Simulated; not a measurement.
## Single-point calculation of AlGaN2

System: AlGaN2 (P1, 8 atoms in the cell).
Method: DFT LDA, scalar-relativistic, plane waves, PAW, no spin polarisation.

The structure derives from a Materials Project entry. Figures and captions count atoms from 1; the log counts them from 0 in places.

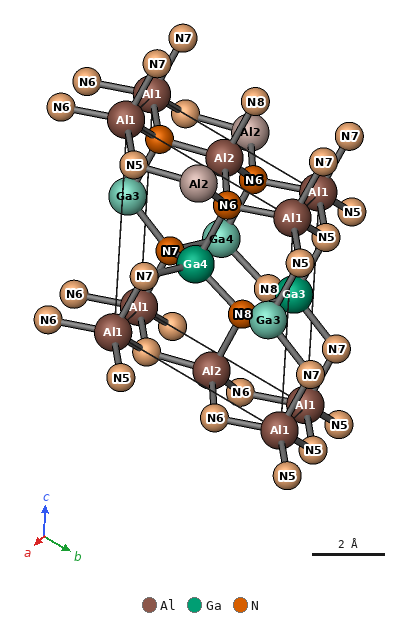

The structure (ball-and-stick view of the cell of the calculation, seen slightly off an axis; neighbours outside the cell are drawn fainter; atoms are numbered from 1 in the order of the input). Near neighbours in the crystal (not all of them lie inside the picture): Al has 4 N at 1.87 to 1.90 Å; Ga has 4 N at 1.90 to 1.98 Å; N has 3 Al at 1.88 to 1.90 Å and 1 Ga at 1.90 to 1.98 Å; N has 1 Al at 1.87 to 1.90 Å and 3 Ga at 1.90 to 1.94 Å.

**Summary**

| quantity | value |
| --- | --- |
| outcome | converged |
| space group (tolerance 0.01 Å) | P1 (1) |
| electrons treated | 52 |
| free energy | −9943.7364 eV |
| Fermi energy | 10.091 eV |
| gap on the k-point mesh | 3.04 eV |
| pressure | −0.16 GPa |
| largest force (length of the vector) | 1.116 eV/Å |
| hardware | 2 threads of AMD EPYC (Zen 5), 32 GiB of memory available, shared host |
| wall time | 21 s (CPU time 42 s) |
| peak memory | 0.96 GiB |

**Input**
```yaml
crystal:
  lattice:
    - [-3.1190998339, 0.0, 0.0]
    - [0.0, 5.4024393862, 0.0]
    - [1.5595499169, -2.7012196931, -5.053052909]
  atoms:
    - { symbol: Al, position: [0.0004109454, -0.0066268226, 0.0019910591] }
    - { symbol: Al, position: [0.5001171366, 0.5071549046, -0.0009348951] }
    - { symbol: Ga, position: [0.2772925807, 0.9278171008, 0.5245765035] }
    - { symbol: Ga, position: [0.7255489211, 0.4083577344, 0.4811065001] }
    - { symbol: "N", position: [0.4511411788, 0.1176199666, 0.9008738057] }
    - { symbol: "N", position: [0.9359492977, 0.6028038432, 0.8733071473] }
    - { symbol: "N", position: [0.1751910737, 0.1784194692, 0.3715614518] }
    - { symbol: "N", position: [0.697948856, 0.6947204606, 0.3747184076] }
basis:
  ecutwfc: 520.0
kpoints:
  mp_grid: { grid: [8, 8, 8] }
hamiltonian:
  xc: lda
scf:
  occupations: { method: gaussian, width: 0.05 }
output:
  forces: true
  stress: true
  eigenvalues: true
  write_density: true
  write_potential: true
  elf: true
  volumetric_format: npy
```

Launch command:
```bash
dft run input.yaml --threads 2 --pin off --max-ram 4096MiB --backend cpu --events-out ev --progress --plain --runs-dir out
```

**What the program printed**
```
Engine: dft, x86_64-unknown-linux-gnu
Pseudopotentials: kind: paw
Pseudopotential: Al, paw, valence charge 3, recommended cutoff 420 eV (normal), Al.paw
Pseudopotential: Ga, paw, valence charge 13, recommended cutoff 420 eV (normal), Ga.paw
Pseudopotential: N, paw, valence charge 5, recommended cutoff 420 eV (normal), N.paw
Functional definition: SPW92
  exchange = slater_x
  correlation = pw_c
Crystal: 8 atoms, lattice volume = 85.148 Å³
Basis set: ecut = 520 eV, 2245 PW (Γ)
Bands: 34, of which v1, the nominal top of the filled ones, is band 26 counted from 1 (25 counted from 0)
Symmetry: 1 space group operations
Space group: P1 (ITA 1), of the structure as read, at distance tolerance 4.4e-5 Å
k-points: 260 of 512 (time reversal used)
Non-local potential: Al, projectors of the file, l = 0: 2, l = 1: 2, l = 2: 1
Non-local potential: Ga, projectors of the file, l = 0: 2, l = 1: 2, l = 2: 3, l = 3: 1
Non-local potential: N, projectors of the file, l = 0: 2, l = 1: 2, l = 2: 1
PAW form: soft (Blöchl's): semilocal exchange-correlation on the pseudo side does not see the compensation charge
PAW frozen core: Al, regenerated for the run's functional, and the local potential with it (the file was generated under x = pbe(κ = 0.804, μ = 0.2195149727645171), c = pbe(β = 0.06672455060314922))
PAW frozen core: Ga, regenerated for the run's functional, and the local potential with it (the file was generated under x = pbe(κ = 0.804, μ = 0.2195149727645171), c = pbe(β = 0.06672455060314922))
PAW frozen core: N, regenerated for the run's functional, and the local potential with it (the file was generated under x = pbe(κ = 0.804, μ = 0.2195149727645171), c = pbe(β = 0.06672455060314922))
PAW one-centre angular grid: Al, 110 points (default); XC on 64 Gauss nodes
PAW one-centre angular grid: Ga, 590 points (default); XC on 64 Gauss nodes
PAW one-centre angular grid: N, 110 points (default); XC on 64 Gauss nodes
Initial density: superposition of atomic densities (neutral atoms: chi_scale 0, normalization atom), corrected by the library's trained network
Initial wavefunctions: pseudopotential atomic-orbital guess
Functional: x = slater, c = lda
SCF iter   1: F=—  HF=-9943.774297 eV  |F-HF|=—  |Δ(HF+E_count)|=         —  Δρ=1.17e-2  dr2=1.21e-1  ethr=1.77e-3  ⟨swp⟩=6.4  Hψ=39584  notcnv=0  defer=23
preconditioner: auto → Resta (q_TF=auto, 2.513 Å⁻¹)  ε∞=4.4  [insulator: Δε(μ)=2.965 eV  Ē_g=15.673 eV  σ=0.050 eV  W_gap=1.00  n_scr=22 (ndim 8)  ℏωp=29.0 eV  f_vac=0.000  D(μ)=0.00/eV (n_scr^D=0)  ε∞_Penn≈4.4]
SCF iter   2: F=—  HF=-9943.739521 eV  |F-HF|=—  |Δ(HF+E_count)|=   3.48e-2  Δρ=3.67e-3  dr2=7.67e-3  ethr=2.33e-4  ⟨swp⟩=2.4  Hψ=16045  notcnv=0  defer=773
SCF iter   3: F=—  HF=-9943.737104 eV  |F-HF|=—  |Δ(HF+E_count)|=   2.42e-3  Δρ=1.60e-3  dr2=1.69e-3  ethr=1.48e-5  ⟨swp⟩=1.1  Hψ=8285  notcnv=0  defer=773
SCF iter   4: F=—  HF=-9943.736432 eV  |F-HF|=—  |Δ(HF+E_count)|=   6.73e-4  Δρ=2.55e-4  dr2=5.67e-5  ethr=3.26e-6  ⟨swp⟩=2.0  Hψ=11026  notcnv=0  defer=773
SCF iter   5: F=—  HF=-9943.736423 eV  |F-HF|=—  |Δ(HF+E_count)|=   9.08e-6  Δρ=1.37e-4  dr2=2.17e-5  ethr=1.09e-7  ⟨swp⟩=2.0  Hψ=14775  notcnv=0  defer=773
SCF iter   6: F=—  HF=-9943.736416 eV  |F-HF|=—  |Δ(HF+E_count)|=   6.45e-6  Δρ=2.28e-5  dr2=4.98e-7  ethr=4.17e-8  ⟨swp⟩=2.0  Hψ=13849  notcnv=0  defer=773
SCF iter   7: F=—  HF=-9943.736416 eV  |F-HF|=—  |Δ(HF+E_count)|=   1.11e-7  Δρ=1.42e-5  dr2=1.31e-7  ethr=1.92e-10  ⟨swp⟩=13.1  Hψ=75963  notcnv=0
SCF iter   8: F=-9943.736416 eV  HF=-9943.736416 eV  |F-HF|=1.11e-9  |Δ(HF+E_count)|=   1.17e-7  Δρ=3.81e-6  dr2=7.80e-9  ethr=1.92e-10  ⟨swp⟩=8.7  Hψ=60566  notcnv=0
SCF 1 converged in 8 iterations: F = -9943.736416 eV  dr2 = 7.80e-9
  Residual-converged pass: ⟨swp⟩=1.0  Hψ=9883  notcnv=0  max |occ|·‖R‖ = 7.1e-9 eV (tolerance 1.0e-8 eV)  dr2=7.80e-9  dr2_onsite=2.62e-9  max |Δocc| = 0.0e0
  greatest PAW one-centre occupation: 0.996 electrons in one spin orbital (limit 2), on the Ga atom at site 3 (counted from 0), in its partial waves of l = 2
SCF converged after 8 iterations
Free energy (F): -9943.736416 eV
Harris-Foulkes:  -9943.736416 eV  (|F-HF|=1.11e-9)
Internal energy: -9943.736416 eV  (E = F + TS)
E sigma→0 (E₀):  -9943.736416 eV
Fermi energy:    10.091277 eV
--- Per-component energies (eV) ---
  E_band       = 1.744152
  E_kinetic    = 814.372886
  E_local      = -5086.794535  (includes V_loc(G=0)·N_el)
  E_nonlocal   = 1071.850799
  E_hartree    = 2309.707283
  E_xc         = -457.877589
  E_vxc        = -484.881638  (∫ρ·V_xc dr)
  E_paw        = -5194.845350  (= ΣΔE_a)
  E_vpaw       = -932.214925  (= ΣTr[D̂ρ^β])
  E_aug_tail   = 0.000007  (compensation charges beyond the density's cutoff)
  E_ewald      = -3404.038486
  E_core_change = 3.888569  (= ΣΔE_core)
  E_smearing   = -0.000000  (= −TS)
  E_closure    = -0.000000  (closes the sum)
  Σ components = -9943.736416   (vs F -9943.736416, Δ=0.00e0)
--- Forces (eV/Å), atoms counted from 1 ---
  atom   1  Al    -0.00568931     0.12443705     0.01585788
  atom   2  Al     0.00519647    -0.13985641    -0.03026985
  atom   3  Ga     0.34694553     0.08409550     1.05787509
  atom   4  Ga    -0.38857753    -0.01734257    -0.81041918
  atom   5  N      0.01294705    -0.00100315     0.05339918
  atom   6  N      0.00339256     0.01144135    -0.18545954
  atom   7  N     -0.04502978     0.04365447    -0.06502955
  atom   8  N      0.07081425    -0.10542257    -0.03590105
  max |Σ_I F_I| component: 5.30e-5 eV/Å
--- Stress (GPa, compression-positive) ---
       -0.164051      -0.097962      -0.089379
       -0.097962      -0.322414      -0.066891
       -0.089379      -0.066892      -0.001643
  P = ⅓ Tr σ = -0.1627 GPa (-1.627 kbar)
--- Band table (eV; the first three rows and the last of 260) ---
  k-point 0: bands = ["-7.1804", "-6.0737", "-5.9005", "-5.2282", "-4.7628", "-4.7582", "-4.6622", "-4.6058", "-4.4791", "-4.4686", "-4.4047", "-3.8299", "-3.5404", "-3.0036", "1.6126", "1.9326", "2.6851", "6.5670", "6.6460", "6.8702", "7.0717", "7.4148", "7.4293", "8.4258", "8.5717", "8.5729", "11.6095", "13.0496", "13.6154", "14.1662", "16.3378", "17.5377", "18.2757", "18.7005"]
  k-point 1: bands = ["-7.1285", "-6.0781", "-5.9201", "-5.2508", "-4.7628", "-4.7583", "-4.6610", "-4.6054", "-4.4793", "-4.4687", "-4.4047", "-3.8223", "-3.6680", "-2.9949", "1.7450", "2.0941", "2.8320", "6.1510", "6.4433", "7.0926", "7.1564", "7.4351", "7.4550", "8.0456", "8.5457", "8.5466", "11.9296", "12.9151", "13.9098", "14.2086", "16.2994", "17.7324", "18.1894", "18.6135"]
  k-point 2: bands = ["-6.9827", "-6.0915", "-5.9827", "-5.3008", "-4.7628", "-4.7584", "-4.6578", "-4.6045", "-4.4799", "-4.4691", "-4.4048", "-4.0016", "-3.7599", "-2.9742", "1.9376", "2.7141", "3.1975", "5.4545", "6.2165", "6.9324", "7.2096", "7.3712", "7.4999", "7.5263", "8.4765", "8.4785", "12.5995", "13.0611", "14.1151", "14.3051", "16.3192", "17.6430", "18.0031", "18.7882"]
  k-point 259: bands = ["-6.1232", "-6.0731", "-5.5197", "-5.1355", "-4.6817", "-4.6453", "-4.6166", "-4.5723", "-4.4366", "-4.3910", "-3.8295", "-3.7364", "-2.9812", "-2.9424", "1.7753", "2.3045", "2.6803", "3.8029", "4.5797", "6.0167", "6.3167", "6.5963", "6.6505", "6.9111", "7.0946", "7.6756", "13.0225", "13.5663", "13.7057", "14.4172", "15.4335", "16.3057", "17.4266", "18.4242"]
```

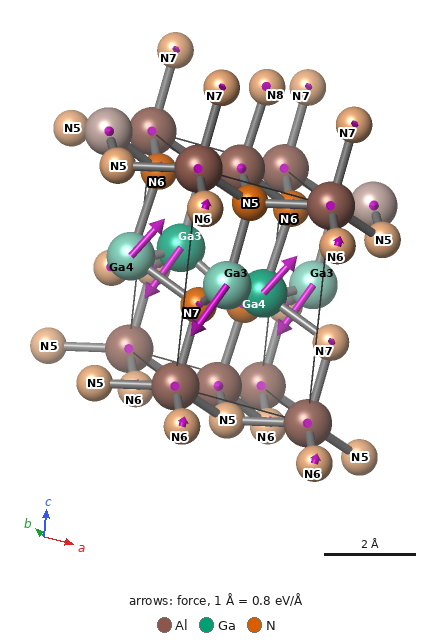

Forces on the atoms as pink arrows (ball-and-stick view of the cell of the calculation, seen slightly off an axis; neighbours outside the cell are drawn fainter; atoms are numbered from 1 in the order of the input); the smallest are left out. The largest act on Ga3 (1.12 eV/Å); Ga4 (0.90 eV/Å). The geometry is not a stationary point of this energy.

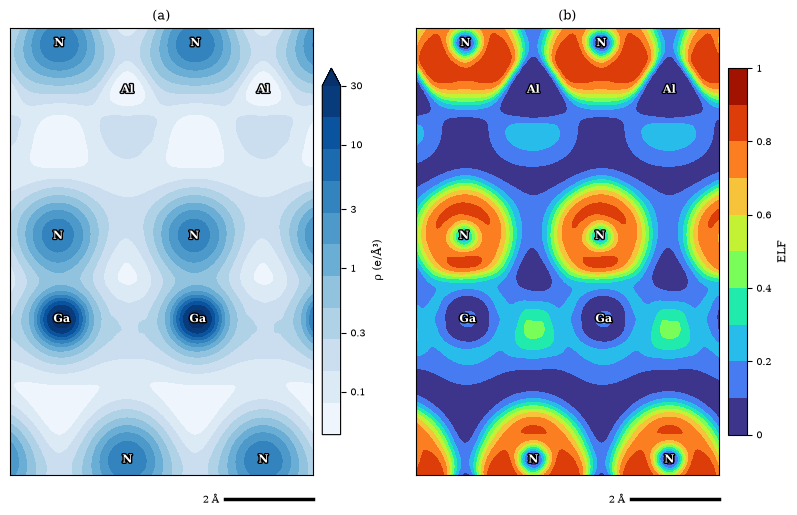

(a) valence electron density; (b) electron localisation function on the (011) plane of the conventional cell. The section cuts through Al, Ga and N sites. Ga–N (1.93 Å): ρ at the midpoint is about 0.77 e/Å³; the ELF is about 0.50 at the midpoint. Away from the nuclei the density in this plane falls to 0.04 e/Å³ at its lowest. The fields are those of the smooth PAW valence density.

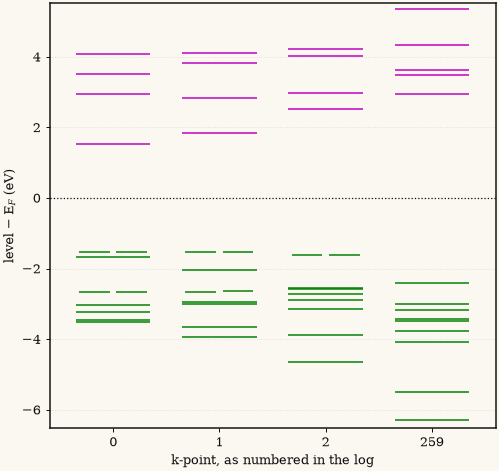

Kohn–Sham levels near the Fermi level (dotted) at the few k-points that the log prints; levels within 0.02 eV of each other stand side by side. Among these points the highest filled and lowest empty levels are 3.04 eV apart, which is the gap on the mesh.
